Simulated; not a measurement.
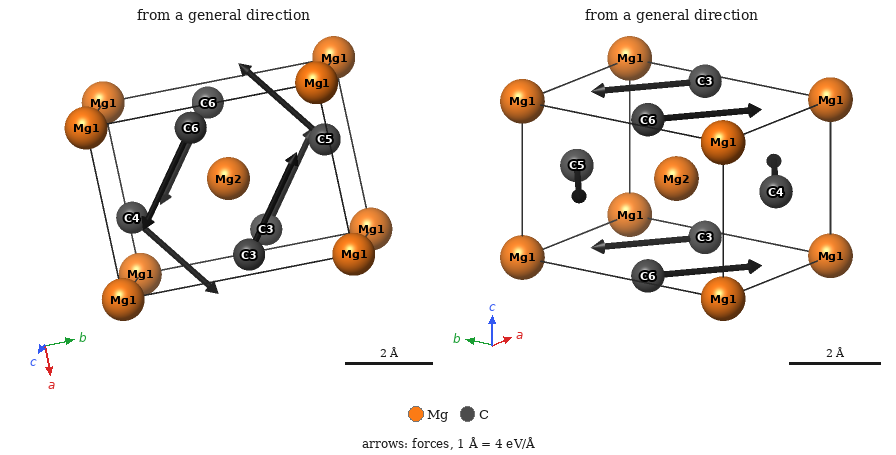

A spheres-only rendering, viewed from two general directions. The lines enclose the simulation cell; boundary atoms appear with their images. The arrows are the computed forces on the atoms.

System: MgC$_{2}$. The numbers come from DFT PBE, scalar-relativistic, plane waves, PAW, using a 420 eV plane-wave basis, 6×4×6 k-mesh, Gaussian smearing of 0.02 eV, no spin polarisation.

Q: Is the structure at a minimum of the energy?

A: No. The atoms still feel forces of up to about 9.2 eV/Å, far above a usual threshold of 0.01 to 0.03 eV/Å.

Q: Name the atom under the greatest force.

A: All C atoms, about 9.2 eV/Å.

The model was built from a structure listed in the Materials Project, with elements exchanged, so it need not be a known form of the compound. The cell was then strained or its atoms displaced on purpose. It was run through an electronic-structure code as a DFT input.

Timing: the PBE single point behind this (6 atoms in its input) took 9.1 s (wall time) on one thread (processor not recorded). The program was a development build.
